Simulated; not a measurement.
# How BaS absorbs and reflects light

What colour and refractive index does BaS have at this level of theory?

Method: DFT, PBE, plane-wave PAW, default files, scalar-relativistic, independent-particle optical response without local fields.

## (1) The structure

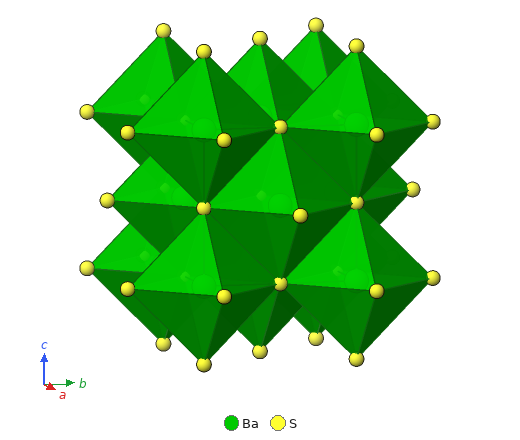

Start, viewed slightly off an axis; barium green, sulfur yellow. This picture shows the conventional cell, with its axes. Some periodic images of atoms are drawn too.

## (2) Ground state and bands

First the ground state: is it a metal or has it a gap?

This step: DFT, PBE, plane-wave PAW, default files, scalar-relativistic, ground state.

Input file input.yaml:

```yaml
crystal:
  lattice:
    - [0.0, 3.19375, 3.19375]
    - [3.19375, 0.0, 3.19375]
    - [3.19375, 3.19375, 0.0]
  atoms:
    - { symbol: Ba, position: [0.0, 0.0, 0.0] }
    - { symbol: S, position: [0.5, 0.5, 0.5] }
kpoints:
  mp_grid: { grid: [6, 6, 6] }
  band_path:
    path:
      - [[0.0, 0.0, 0.0], [0.5, 0.0, 0.5], [0.5, 0.25, 0.75], [0.375, 0.375, 0.75], [0.0, 0.0, 0.0], [0.5, 0.5, 0.5], [0.625, 0.25, 0.625], [0.5, 0.25, 0.75], [0.5, 0.5, 0.5], [0.375, 0.375, 0.75]]
      - [[0.625, 0.25, 0.625], [0.5, 0.0, 0.5]]
    npoints: 6
scf:
  occupations: { method: fermi_dirac, width: 0.05 }
  n_extra_bands: 6
hamiltonian:
  xc: pbe
  pseudopotentials: { kind: paw }
output:
  forces: true
  stress: true
  populations: true
  write_bands: true
  write_density: true
  write_potential: true
  elf: true
  volumetric_format: npy
```

On the command line:

```console
$ dft run input.yaml --threads 4 --pin off --max-ram 8192MiB --backend cpu --events-out ev --progress --plain --runs-dir out
```

Numbers of over 12 decimals in the logs are rounded to 6 here.

Log:

```text
scf.n_extra_bands = 6 over 8 filled bands (N_el = 16.0): the run solves 14 bands
Engine: dft, x86_64-unknown-linux-gnu
Pseudopotentials: kind: paw
Pseudopotential: Ba, paw, valence charge 10, recommended cutoff 420 eV (normal), Ba.paw
Pseudopotential: S, paw, valence charge 6, recommended cutoff 420 eV (normal), S.paw
Functional definition: PBE
  parameter kappa = 0.804
  parameter beta = 0.066725
  exchange = pbe_x(kappa = kappa, mu = beta*pi^2/3)
  correlation = pbe_c(beta = beta)
Crystal: 2 atoms, lattice volume = 65.153 Å³
Basis set: ecut = 420 eV, 1243 PW (Γ), exchange–correlation on 64×64×64 points (8 copies of the dense FFT grid, shifted against one another)
Bands: 14, of which v1, the nominal top of the filled ones, is band 8 counted from 1 (7 counted from 0)
Symmetry: 48 space group operations
Space group: Fm-3m (ITA 225), of the structure as read, at distance tolerance 4.0e-5 Å
k-points: 16 of 216
Non-local potential: Ba, projectors of the file, l = 0: 3, l = 1: 2, l = 2: 2, l = 3: 2
Non-local potential: S, projectors of the file, l = 0: 2, l = 1: 2, l = 2: 2
PAW form: soft (Blöchl's): semilocal exchange-correlation on the pseudo side does not see the compensation charge
PAW one-centre angular grid: Ba, 194 points (default); XC on 64 Gauss nodes
PAW one-centre angular grid: S, 110 points (default); XC on 64 Gauss nodes
Initial density: superposition of atomic densities (neutral atoms: chi_scale 0, normalization atom), corrected by the library's trained network
Initial wavefunctions: pseudopotential atomic-orbital guess
Functional: x = pbe(κ = 0.804, μ = 0.219515), c = pbe(β = 0.066725)
SCF iter   1: F=—  HF=-6855.860995 eV  |F-HF|=—  |Δ(HF+E_count)|=         —  Δρ=6.96e-4  dr2=7.50e-4  ethr=1.77e-3  ⟨swp⟩=10.1  Hψ=1888  notcnv=0  defer=2
preconditioner: auto → none  [insulator: Δε(μ)=2.178 eV  Ē_g=12.662 eV  σ=0.050 eV  W_gap=1.00  n_scr=14 (ndim 8)  ℏωp=17.2 eV  f_vac=0.000  D(μ)=0.00/eV (n_scr^D=0)  ε∞_Penn≈2.8]
SCF iter   2: F=—  HF=-6855.860772 eV  |F-HF|=—  |Δ(HF+E_count)|=   2.23e-4  Δρ=2.20e-4  dr2=2.17e-5  ethr=4.69e-6  ⟨swp⟩=2.2  Hψ=454  notcnv=0  defer=10
SCF iter   3: F=—  HF=-6855.860783 eV  |F-HF|=—  |Δ(HF+E_count)|=   1.07e-5  Δρ=9.91e-5  dr2=4.74e-6  ethr=1.36e-7  ⟨swp⟩=2.4  Hψ=313  notcnv=0  defer=10
SCF iter   4: F=—  HF=-6855.860788 eV  |F-HF|=—  |Δ(HF+E_count)|=   5.61e-6  Δρ=1.33e-5  dr2=1.90e-7  ethr=2.97e-8  ⟨swp⟩=3.0  Hψ=327  notcnv=0  defer=10
iter 5 did not close the SCF: its close was put off for the readings that it lacked (scf_convergence_deferred on its scf_iter line)
SCF iter   5: F=-6855.860788 eV  HF=-6855.860788 eV  |F-HF|=2.73e-8  |Δ(HF+E_count)|=   1.75e-8  Δρ=4.95e-6  dr2=3.66e-8  ethr=1.19e-9  ⟨swp⟩=2.0  Hψ=261  notcnv=0  defer=10
SCF iter   6: F=-6855.860788 eV  HF=-6855.860788 eV  |F-HF|=2.44e-10  |Δ(HF+E_count)|=   7.93e-9  Δρ=7.71e-7  dr2=5.23e-10  ethr=2.29e-10  ⟨swp⟩=10.3  Hψ=1746  notcnv=0
SCF 1 converged in 6 iterations: F = -6855.860788 eV  dr2 = 5.23e-10
  greatest PAW one-centre occupation: 0.955 electrons in one spin orbital (limit 2), on the Ba atom at site 0 (counted from 0), in its partial waves of l = 0
NSCF: frozen V_eff on 62 k-points
SCF converged after 6 iterations
Free energy (F): -6855.860788 eV
Harris-Foulkes:  -6855.860788 eV  (|F-HF|=2.44e-10)
Internal energy: -6855.860788 eV  (E = F + TS)
E sigma→0 (E₀):  -6855.860788 eV
Fermi energy:    6.912065 eV
--- Per-component energies (eV) ---
  E_band       = -50.914291
  E_kinetic    = 276.533864
  E_local      = -402.117846  (includes V_loc(G=0)·N_el)
  E_nonlocal   = 85.192280
  E_hartree    = 127.587500
  E_xc         = -266.704336
  E_vxc        = -224.986804  (∫ρ·V_xc dr)
  E_paw        = -5826.114685  (= ΣΔE_a)
  E_vpaw       = -40.710568  (= ΣTr[D̂ρ^β])
  E_aug_tail   = -0.000000  (compensation charges beyond the density's cutoff)
  E_ewald      = -850.237565
  E_smearing   = -0.000000  (= −TS)
  E_closure    = -0.000000  (closes the sum)
  Σ components = -6855.860788   (vs F -6855.860788, Δ=0.00e0)
--- Forces (eV/Å), atoms counted from 1 ---
  atom   1  Ba    -0.00000000     0.00000000     0.00000000
  atom   2  S      0.00000000     0.00000000    -0.00000000
  max |Σ_I F_I| component: 5.98e-30 eV/Å
--- Stress (GPa, compression-positive) ---
        0.835943       0.000000       0.000000
       -0.000000       0.835943       0.000000
       -0.000000       0.000000       0.835943
  P = ⅓ Tr σ = 0.8359 GPa (8.359 kbar)
--- Band table (eV; the first three rows and the last of 16) ---
  k-point 0: bands = [... 4 lower, -4.4988, 5.7905, 5.7905, 5.7905, 9.4800, 9.7567, 9.7567, 9.7567, ... 2 higher]
  k-point 1: bands = [... 4 lower, -4.0098, 5.1717, 5.4756, 5.4756, 9.7561, 10.1428, 10.1428, 10.4390, ... 2 higher]
  k-point 2: bands = [... 4 lower, -3.4600, 4.2929, 4.9826, 4.9826, 10.2545, 11.1866, 11.1866, 11.8978, ... 2 higher]
  k-point 15: bands = [... 4 lower, -3.9748, 4.9472, 5.3350, 5.4636, 9.0414, 11.2951, 12.0527, 12.8147, ... 2 higher]
--- Löwdin populations: 2 sites ---
  site symbol       q [e]
     0     Ba      8.3985
     1      S      7.3169
  spilling = 0.017786 (of n_electrons = 16.000000)
```

Wall time 0.46 s (4 threads of Intel Xeon 6975P-C (Granite Rapids), shared host); peak memory 0.39 GiB; 1.3 s of CPU time.

The column dr2 measures how far the density is from self-consistency, as an energy; F and HF (Harris–Foulkes) agree once it is small.

This step gave:

```
free energy                  : -6855.8608 eV
Fermi energy                 : 6.912 eV
gap by band count            : 2.206 eV
electrons                    : 16
symmetry operations          : 48
pressure                     : 0.8359 GPa
gap on the k-mesh            : 2.206 eV
volume                       : 65.15 Å³
gap on the path              : 2.206 eV
least direct gap on the path : 2.311 eV
```

There is a gap, 2.21 eV on the path, so no carriers' term is needed. The cell is left with a pressure of 0.8 GPa, as it stands unrelaxed at this level.

Electronic bands along the path, in eV, zero at the Fermi level; v1 is the highest filled band, c1 the lowest empty one:

| point | v4 | v3 | v2 | v1 | c1 | c2 | c3 | c4 |
| --- | --- | --- | --- | --- | --- | --- | --- | --- |
| Γ | -11.41 | -1.12 | -1.12 | -1.12 | 2.57 | 2.85 | 2.85 | 2.85 |
| X | -11.32 | -1.57 | -1.23 | -1.23 | 1.08 | 4.90 | 5.00 | 6.48 |
| W | -10.77 | -2.18 | -1.54 | -1.54 | 3.17 | 3.17 | 5.25 | 5.80 |
| K | -10.81 | -2.00 | -1.67 | -1.59 | 2.22 | 4.80 | 5.55 | 5.62 |
| Γ | -11.41 | -1.12 | -1.12 | -1.12 | 2.57 | 2.85 | 2.85 | 2.85 |
| L | -10.16 | -2.98 | -2.13 | -2.13 | 4.43 | 4.51 | 5.29 | 5.29 |
| U | -10.81 | -2.00 | -1.67 | -1.59 | 2.22 | 4.80 | 5.55 | 5.62 |
| W | -10.77 | -2.18 | -1.54 | -1.54 | 3.17 | 3.17 | 5.25 | 5.80 |
| L | -10.16 | -2.98 | -2.13 | -2.13 | 4.43 | 4.51 | 5.29 | 5.29 |
| K | -10.81 | -2.00 | -1.67 | -1.59 | 2.22 | 4.80 | 5.55 | 5.62 |
| jump to U | -10.81 | -2.00 | -1.67 | -1.59 | 2.22 | 4.80 | 5.55 | 5.62 |
| X | -11.32 | -1.57 | -1.23 | -1.23 | 1.08 | 4.90 | 5.00 | 6.48 |

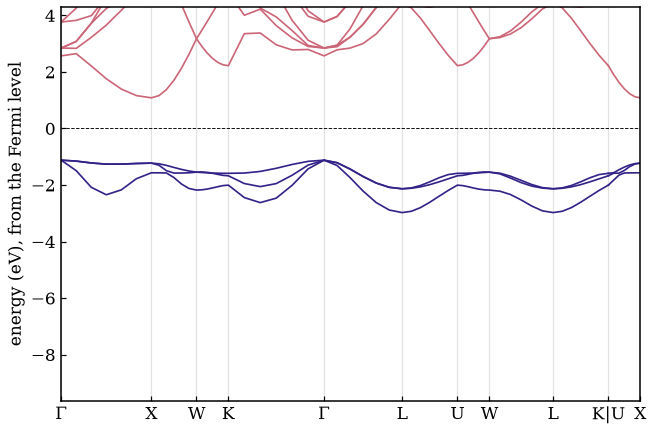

Electronic bands along the path; lines of filled and empty bands in two colours.

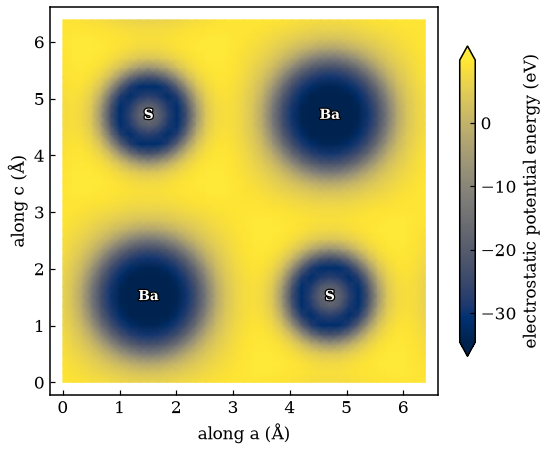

Electrostatic potential energy in the ac plane of the conventional cell at fractional y = 0.000, with atoms of Ba and S within 0.2 Å of it. With pseudopotentials it is smooth inside the atoms' cores, unlike the true potential. The map starts off the cell's origin, so that atoms lie inside it.

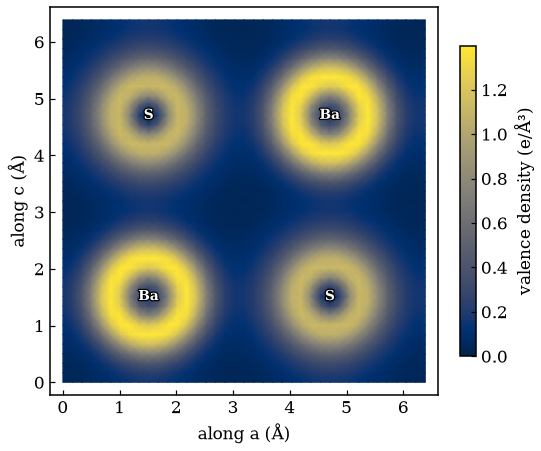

Valence density in the ac plane of the conventional cell at fractional y = 0.000, with atoms of Ba and S within 0.2 Å of it. It is the smooth field of the valence electrons, not physical close to the nuclei. The map starts off the cell's origin, so that atoms lie inside it.

## (3) Spectrum

The spectrum is a sum over vertical transitions between filled and empty bands at the fixed density, so many empty bands are needed.

This step: DFT, PBE, plane-wave PAW, default files, scalar-relativistic, independent-particle optical response without local fields.

input.yaml, the sections that differ from step 2:

```yaml
kpoints:
  mp_grid: { grid: [6, 6, 6] }
scf:
  occupations: { method: fixed }
output:
  optics:
    e_range: [0, 22]
    de: 0.05
    sigma: 0.15
    nscf_kmesh: { grid: [10, 10, 10] }
    bands: { spectra_wanted_up_to: 22 }
# crystal, hamiltonian: as in step 2
```

Log:

```text
[...]
Crystal: 2 atoms, lattice volume = 65.153 Å³
Basis set: ecut = 420 eV, 1243 PW (Γ)
Bands: 12, of which v1, the nominal top of the filled ones, is band 8 counted from 1 (7 counted from 0)
Symmetry: 48 space group operations
[...]
k-points: 16 of 216
[...]
SCF iter   1: F=—  HF=-6855.861211 eV  |F-HF|=—  |Δ(HF+E_count)|=         —  Δρ=6.98e-4  dr2=7.55e-4  ethr=1.77e-3  ⟨swp⟩=5.8  Hψ=1149  notcnv=0  defer=24
[...]
SCF iter   8: F=-6855.860812 eV  HF=-6855.860812 eV  |F-HF|=9.09e-13  |Δ(HF+E_count)|=  5.37e-11  Δρ=5.32e-8  dr2=3.13e-12  ethr=1.00e-12  ⟨swp⟩=4.5  Hψ=1085  notcnv=0
SCF 1 converged in 8 iterations: F = -6855.860812 eV  dr2 = 3.13e-12
[...]
NSCF: frozen V_eff on 47 k-points
[...]
output.optics: what the bands over the 41 summed would add to eps1, eps2 and the energy-loss function is held between a lower and an upper bound (7 Lanczos steps). eps1, eps2 and their loss function (loss_summed_bands) are given on every row as the summed bands alone make them. Along an axis, on a row where the two bounds hold the loss function to about 1 % of the greater of itself and 0.5 % of |1/eps|, its cell (loss_completed) is given, with the completed eps1 and eps2 that it is formed of (a cell that is left empty reads nan in the table and null in the record). The two bounds hold it so along every axis on all 441 rows up to 22.000 eV. [rest of the remark cut]
SCF converged after 8 iterations
Free energy (F): -6855.860812 eV
[...]
Internal energy: -6855.860812 eV  (E = F + TS)
E sigma→0 (E₀):  -6855.860812 eV
Fermi energy:    5.790555 eV
[...]
--- Band table (eV; the first three rows and the last of 16) ---
  k-point 0: bands = [... 4 lower, -4.4988, 5.7906, 5.7906, 5.7906, 9.4800, 9.7568, 9.7568, 9.7568]
  k-point 1: bands = [... 4 lower, -4.0098, 5.1718, 5.4756, 5.4756, 9.7562, 10.1428, 10.1428, 10.4391]
  k-point 2: bands = [... 4 lower, -3.4600, 4.2930, 4.9826, 4.9826, 10.2545, 11.1866, 11.1866, 11.8978]
  k-point 15: bands = [... 4 lower, -3.9748, 4.9472, 5.3350, 5.4636, 9.0414, 11.2951, 12.0527, 12.8147]
```

It took 3.7 s on 4 threads; peak memory 0.8 GiB.

This step gave:

```
electronic dielectric constant ε∞, mean over x, y and z (by symmetry where fewer were run)                                                          : 5.224
absorption onset, first axis (α over 10⁴ cm⁻¹, or the direct gap if that lies higher)                                                               : 2.311 eV
main peak of Im epsilon, first axis                                                                                                                 : 6.658 eV
photocurrent from vertical transitions in a film 500 nm thick on a perfect mirror (two passes), AM1.5G, no front reflection, all carriers collected : 8.693 mA/cm²
least direct gap on the mesh                                                                                                                        : 2.311 eV
bands summed                                                                                                                                        : 41
spectra valid up to                                                                                                                                 : 24.62 eV
program's estimate of the k-sum error in Im epsilon                                                                                                 : 0.37 %
electrons in the f-sum                                                                                                                              : 15.00
```

Table of Im ε, any direction by photon energy; read off at these points:

| photon energy (eV) | Im ε, any direction |
| --- | --- |
| 0.0 | 0 |
| 2.0 | 8.6e-4 |
| 4.0 | 3.32 |
| 6.0 | 7.62 |
| 6.6 | 8.24 |
| 7.5 | 5.84 |
| 8.0 | 3.59 |
| 10.0 | 1.24 |
| 12.0 | 0.453 |
| 14.0 | 1.72 |
| 16.0 | 1.77 |
| 17.6 | 3.04 |
| 18.0 | 2.27 |
| 20.0 | 0.860 |
| 22.0 | 0.248 |

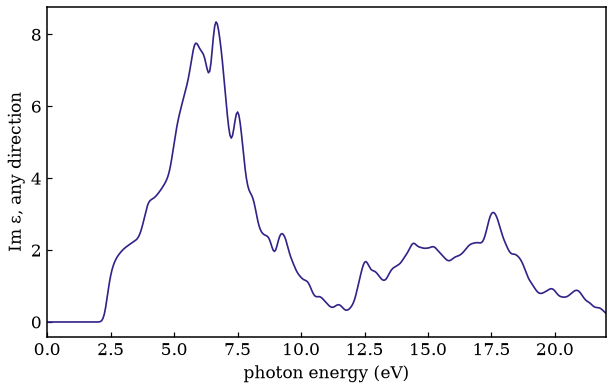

Im ε, any direction against photon energy.

Table of Re ε, any direction by photon energy:

| photon energy (eV) | Re ε, any direction |
| --- | --- |
| 0 | 5.22 |
| 1 | 5.39 |
| 2 | 6.21 |
| 3 | 6.56 |
| 4 | 6.58 |
| 5 | 6.75 |
| 6 | 3.32 |
| 7 | -1.05 |
| 8 | -1.55 |
| 9 | -0.377 |
| 10 | -0.546 |
| 11 | 0.223 |
| 12 | 1.57 |
| 13 | 1.16 |
| 14 | 1.62 |
| 15 | 0.970 |
| 16 | 0.908 |
| 17 | 0.731 |
| 18 | -0.721 |
| 19 | -0.918 |
| 20 | -0.459 |
| 21 | -0.443 |
| 22 | -0.298 |

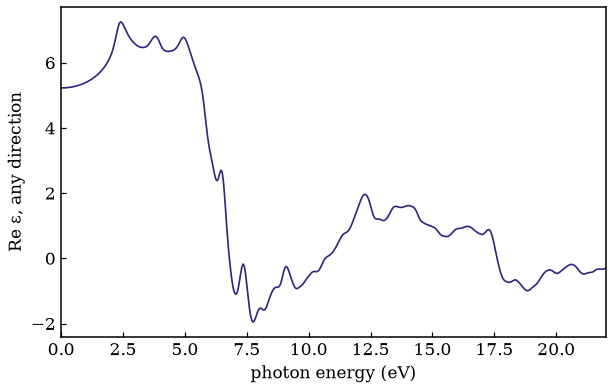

Re ε, any direction against photon energy.

Values under 1 per cm are given as 1. Absorption coefficient, any direction against photon energy:

| photon energy (eV) | absorption coefficient, any direction (1/cm) |
| --- | --- |
| 0.00 | 1 |
| 2.00 | 35.0 |
| 4.00 | 2.6e5 |
| 6.00 | 9.6e5 |
| 8.00 | 1.3e6 |
| 10.00 | 9.9e5 |
| 12.00 | 2.2e5 |
| 14.00 | 8.7e5 |
| 16.00 | 1.2e6 |
| 18.00 | 2.3e6 |
| 20.00 | 1.7e6 |
| 22.00 | 1.3e6 |

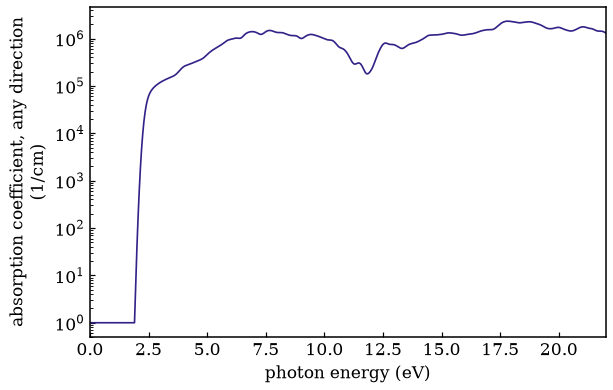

Absorption coefficient, any direction against photon energy.

The reflectivity at normal incidence, any direction has structure finer than the step of the table below, so its rows give means over 2 eV, whole bins alone (the curve runs from 0 to 22 eV). Peaks (eV: height): 7.0: 39.2, 7.8: 41.7, 9.6: 33.8, 19.2: 40.8.

The reflectivity at normal incidence, any direction by photon energy; means over each step:

| photon energy (eV) | reflectivity at normal incidence, any direction (%) |
| --- | --- |
| 2 | 18.6 |
| 4 | 22.3 |
| 6 | 31.7 |
| 8 | 36.2 |
| 10 | 26.4 |
| 12 | 4.68 |
| 14 | 9.14 |
| 16 | 12.5 |
| 18 | 27.3 |
| 20 | 31.4 |

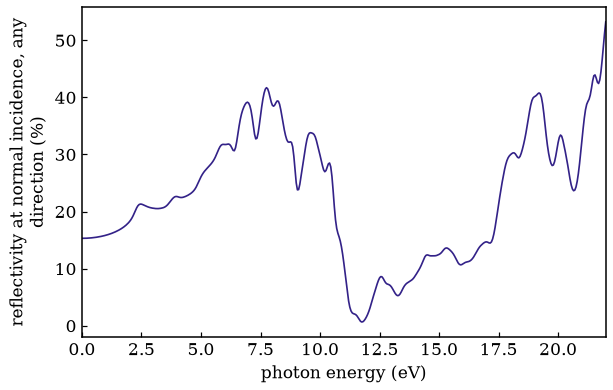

Reflectivity at normal incidence, any direction, plotted against photon energy.

Refractive index n and extinction k against photon energy:

| photon energy (eV) | n | k |
| --- | --- | --- |
| 0 | 2.29 | 0 |
| 2 | 2.49 | 1.7e-4 |
| 4 | 2.64 | 0.630 |
| 6 | 2.41 | 1.58 |
| 8 | 1.09 | 1.65 |
| 10 | 0.636 | 0.975 |
| 12 | 1.27 | 0.179 |
| 14 | 1.41 | 0.610 |
| 16 | 1.20 | 0.737 |
| 18 | 0.912 | 1.25 |
| 20 | 0.508 | 0.847 |
| 22 | 0.212 | 0.586 |

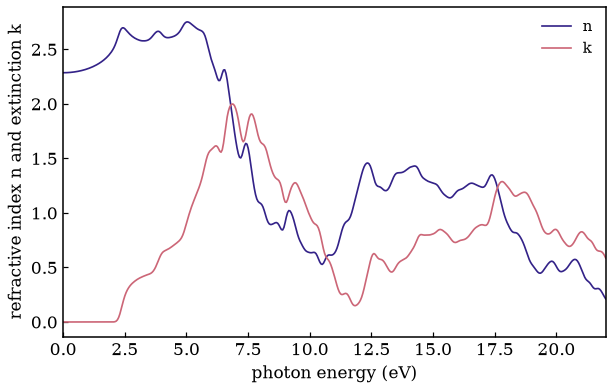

Refractive index n and extinction k against photon energy.

Optical constants at common wavelengths, from n + ik = √ε:

| wavelength (nm) | n | k | R (%) | 1/α |
| --- | --- | --- | --- | --- |
| 1550 | 2.31 | 0.000 | 15.6 | over 1 mm |
| 633 | 2.48 | 0.000 | 18.1 | 886 µm |
| 450 | 2.63 | 0.344 | 20.8 | 104 nm |
| 405 | 2.59 | 0.398 | 20.5 | 81 nm |
| 365 | 2.58 | 0.432 | 20.7 | 67 nm |
| 308 | 2.63 | 0.636 | 22.6 | 39 nm |
| 193 | 2.26 | 1.567 | 30.9 | 9.8 nm |

Rows near the edge hang on the gap, which this functional as a rule makes too small, and phonon-assisted absorption is left out.

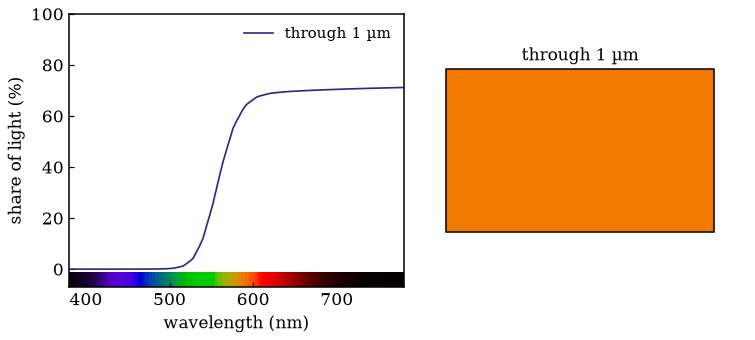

Light through 1 µm across the visible range, with the colour that it makes of daylight (sRGB).

Through 1 µm of it, D65 light comes out orange (x = 0.568, y = 0.430; 33 % transmitted). A larger true gap would move the edge to shorter wavelengths and change the colour.

The f-sum over the summed bands holds 15.0 of the cell's 16 electrons outside the frozen cores, 8 of which lie in bands more than 12 eV below the Fermi level, whose transitions come at higher energies. Up to 22 eV the strength has a mean oscillator energy of 8.3 eV, well above the main peak, so higher transitions carry much of it.

(Part 1 of 2 ends here.)

[Logs are printed without paths, hosts, clocks, repeated set-up lines and the standing remarks that a program may print on its own settings, such as how far it seeks lower states.]

[Hosts, paths, dates, database ids (printed as entryN), source tags and the programs' standing remarks are cut or masked in the printed files.]
